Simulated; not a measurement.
Single-point calculation of SrHg

- system: SrHg (Pm-3m, 2 atoms in the cell)
- method: DFT PBE, scalar-relativistic, plane waves, PAW, no spin polarisation

The structure derives from an entry of the Crystallography Open Database. It belongs to a series of runs on one base structure; here: the reference on a denser mesh. Figures and captions count atoms from 1; the log counts them from 0 in places.

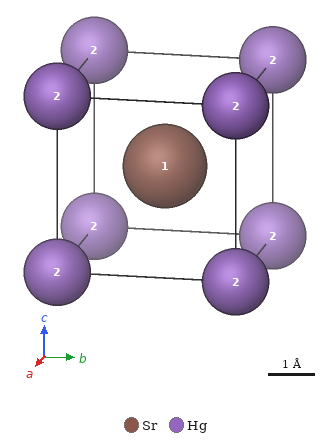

Figure 1. The structure (spheres-only view of the cell of the calculation, seen slightly off an axis; atoms are numbered from 1 in the order of the input).

## Key numbers

- outcome: converged
- space group (tolerance 0.01 Å): Pm-3m (221)
- electrons treated: 30
- free energy: −17358.7532 eV
- Fermi energy: 9.977 eV
- gap on the k-point mesh: none (metallic)
- pressure: −0.01 GPa
- largest force (length of the vector): under 0.001 eV/Å
- hardware: 2 threads of Arm Neoverse V1, 24 GiB of memory available, shared host
- wall time: 9.2 s (CPU time 18 s)
- peak memory: 0.5 GiB

## Remarks

Warnings of the run: the k-point mesh lowers the symmetry that the run can use. Spin–orbit coupling is left out, which matters for Hg.

## The input
```yaml
crystal:
  lattice:
    - [4.0159095943, 0.0, 0.0]
    - [0.0, 4.0159095943, 0.0]
    - [0.0, 0.0, 4.0159095943]
  atoms:
    - { symbol: Sr, position: [0.5, 0.5, 0.5] }
    - { symbol: Hg, position: [0.0, 0.0, 0.0] }
basis:
  ecutwfc: 420
kpoints:
  mp_grid: { grid: [12, 12, 16] }
hamiltonian:
  xc: pbe
scf:
  occupations: { method: gaussian, width: 0.1 }
output:
  forces: true
  stress: true
  eigenvalues: true
```

Launched with:
```bash
dft run input.yaml --threads 2 --pin off --max-ram 5120MiB --backend cpu --events-out ev --progress --plain --runs-dir out
```

## The program's output
```
Warning: crystal.symmetry: narrowed to the stabiliser of the k-point mesh — unitary ops 48 → 16; excluded 32 operations that carry a point of the 12×12×16 mesh (shift [0, 0, 0]) off the mesh (the run samples exactly the mesh kpoints.mp_grid names, as under crystal.symmetry.detect: false, and its converged state has the mesh's symmetry, not the crystal's; ε∞, the Born charges and the force constants of a linear response (`dielectric:` by the response, `phonons.method: dfpt`) are averaged over those of the crystal's operations that the state keeps within a tolerance, where `mesh_tensors`, `unaveraged_element` or `gamma_mean_max_change_ev_ang2` stands beside them; a row that `dielectric.field_direction` solves alone is averaged likewise, with nothing beside; a Γ-centred mesh of equal divisions is mapped onto itself by every operation and keeps the whole group, as does a half-shifted one under kpoints.further_shifts: images)
Engine: dft, aarch64-unknown-linux-gnu
Pseudopotentials: kind: paw
Pseudopotential: Sr, paw, valence charge 10, recommended cutoff 420 eV (normal), Sr.paw
Pseudopotential: Hg, paw, valence charge 20, recommended cutoff 420 eV (normal), Hg.paw
Functional definition: PBE
  parameter kappa = 0.804
  parameter beta = 0.06672455060314922
  exchange = pbe_x(kappa = kappa, mu = beta*pi^2/3)
  correlation = pbe_c(beta = beta)
Crystal: 2 atoms, lattice volume = 64.767 Å³
Basis set: ecut = 420 eV, 1309 PW (Γ), exchange–correlation on 54×54×54 points (8 copies of the dense FFT grid, shifted against one another)
Bands: 19, of which v1, the nominal top of the filled ones, is band 15 counted from 1 (14 counted from 0)
Symmetry: 16 space group operations
k-points: 252 of 2304
Non-local potential: Sr, projectors of the file, l = 0: 3, l = 1: 2, l = 2: 2
Non-local potential: Hg, projectors of the file, l = 0: 3, l = 1: 2, l = 2: 2, l = 3: 1
PAW form: soft (Blöchl's): semilocal exchange-correlation on the pseudo side does not see the compensation charge
PAW one-centre angular grid: Sr, 110 points (default); XC on 64 Gauss nodes
PAW one-centre angular grid: Hg, 590 points (default); XC on 64 Gauss nodes
Initial density: superposition of atomic densities (neutral atoms: chi_scale 0, normalization atom), corrected by the library's trained network
Initial wavefunctions: pseudopotential atomic-orbital guess
Functional: x = pbe(κ = 0.804, μ = 0.2195149727645171), c = pbe(β = 0.06672455060314922)
SCF iter   1: F=—  HF=-17358.750478 eV  |F-HF|=—  |Δ(HF+E_count)|=         —  Δρ=9.80e-4  dr2=1.14e-3  ethr=1.77e-3  ⟨swp⟩=6.2  Hψ=25333  notcnv=0
preconditioner: auto → Kerker (q_TF=auto, 2.400 Å⁻¹)  [metal: Δε(μ)=0.004 eV  Ē_g=11.963 eV  σ=0.100 eV  W_gap=0.02  n_scr=18 (ndim 8)  ℏωp=20.6 eV  f_vac=0.000  D(μ)=1.73/eV (n_scr^D=6)]
SCF iter   2: F=—  HF=-17358.753055 eV  |F-HF|=—  |Δ(HF+E_count)|=   2.58e-3  Δρ=4.53e-4  dr2=1.82e-4  ethr=3.80e-6  ⟨swp⟩=3.1  Hψ=12370  notcnv=0
SCF iter   3: F=—  HF=-17358.753163 eV  |F-HF|=—  |Δ(HF+E_count)|=   1.07e-4  Δρ=2.45e-4  dr2=7.30e-5  ethr=6.06e-7  ⟨swp⟩=2.0  Hψ=5247  notcnv=0
SCF iter   4: F=—  HF=-17358.753162 eV  |F-HF|=—  |Δ(HF+E_count)|=   5.57e-7  Δρ=7.20e-5  dr2=6.30e-6  ethr=2.43e-7  ⟨swp⟩=2.0  Hψ=5303  notcnv=0
SCF iter   5: F=—  HF=-17358.753162 eV  |F-HF|=—  |Δ(HF+E_count)|=   1.29e-7  Δρ=2.79e-5  dr2=7.36e-7  ethr=2.10e-8  ⟨swp⟩=2.0  Hψ=5502  notcnv=0
SCF iter   6: F=-17358.753162 eV  HF=-17358.753162 eV  |F-HF|=4.29e-8  |Δ(HF+E_count)|=   6.32e-8  Δρ=6.82e-6  dr2=6.69e-8  ethr=3.33e-10  ⟨swp⟩=5.7  Hψ=25480  notcnv=0
SCF 1 converged in 6 iterations: F = -17358.753162 eV  dr2 = 6.69e-8
  greatest PAW one-centre occupation: 1.000 electrons in one spin orbital (limit 2), on the Hg atom at site 1 (counted from 0), in its partial waves of l = 0
SCF converged after 6 iterations
Free energy (F): -17358.753162 eV
Harris-Foulkes:  -17358.753162 eV  (|F-HF|=4.29e-8)
Internal energy: -17358.744515 eV  (E = F + TS)
E sigma→0 (E₀):  -17358.748839 eV
Entropy (-TS):   -0.008647 eV (-4.324 meV/atom)
Fermi energy:    9.977235 eV
--- Per-component energies (eV) ---
  E_band       = -573.640366
  E_kinetic    = 848.107685
  E_local      = -3869.354177  (includes V_loc(G=0)·N_el)
  E_nonlocal   = 272.836180
  E_hartree    = 1540.567100
  E_xc         = -393.938491
  E_vxc        = -424.559355  (∫ρ·V_xc dr)
  E_paw        = -12638.482636  (= ΣΔE_a)
  E_vpaw       = -481.799206  (= ΣTr[D̂ρ^β])
  E_aug_tail   = 0.000930  (compensation charges beyond the density's cutoff)
  E_ewald      = -3118.481105
  E_smearing   = -0.008647  (= −TS)
  E_closure    = 0.000000  (closes the sum)
  Σ components = -17358.753162   (vs F -17358.753162, Δ=0.00e0)
--- Forces (eV/Å), atoms counted from 1 ---
  atom   1  Sr     0.00000000     0.00000000     0.00000000
  atom   2  Hg     0.00000000     0.00000000     0.00000000
  max |Σ_I F_I| component: 2.05e-29 eV/Å
--- Stress (GPa, compression-positive) ---
       -0.018488       0.000000       0.000000
        0.000000      -0.018488       0.000000
        0.000000       0.000000      -0.004034
  P = ⅓ Tr σ = -0.0137 GPa (-0.137 kbar)
--- Band table (eV; the first three rows and the last of 252) ---
  k-point 0: bands = ["-105.2279", "-53.6460", "-53.6460", "-53.6457", "-25.9381", "-7.8738", "-7.8735", "-7.8735", "2.7188", "2.7192", "3.0131", "3.0133", "3.0133", "3.3364", "11.5537", "11.5540", "13.9430", "13.9430", "13.9433"]
  k-point 1: bands = ["-105.2279", "-53.6460", "-53.6460", "-53.6457", "-25.9376", "-7.8826", "-7.8729", "-7.8729", "2.7210", "2.7303", "3.0110", "3.0110", "3.0140", "3.3806", "11.4791", "11.5576", "13.6970", "13.7830", "13.7830"]
  k-point 2: bands = ["-105.2279", "-53.6460", "-53.6460", "-53.6458", "-25.9364", "-7.9076", "-7.8712", "-7.8712", "2.7273", "2.7608", "3.0041", "3.0041", "3.0166", "3.5133", "11.1745", "11.5678", "13.4079", "13.4555", "13.4555"]
  k-point 251: bands = ["-105.2279", "-53.6465", "-53.6465", "-53.6462", "-25.9048", "-8.0348", "-8.0345", "-8.0345", "2.8511", "2.8514", "2.8514", "3.2345", "3.2348", "7.4544", "9.1874", "9.1874", "9.1880", "14.9934", "14.9940"]
```

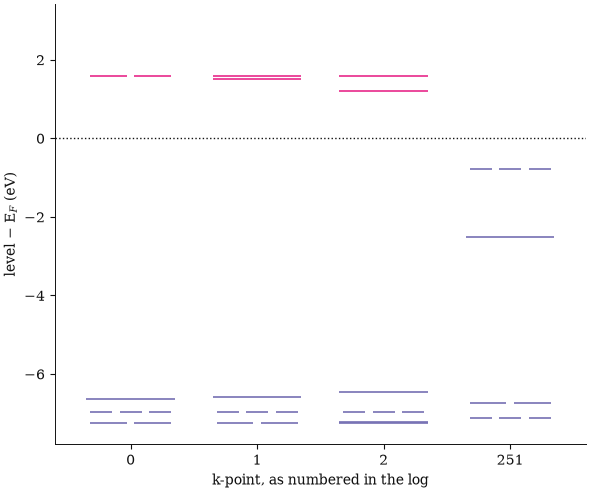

Figure 2. Kohn–Sham levels near the Fermi level (dotted) at the few k-points that the log prints; levels within 0.02 eV of each other stand side by side. The system is metallic on the full mesh.
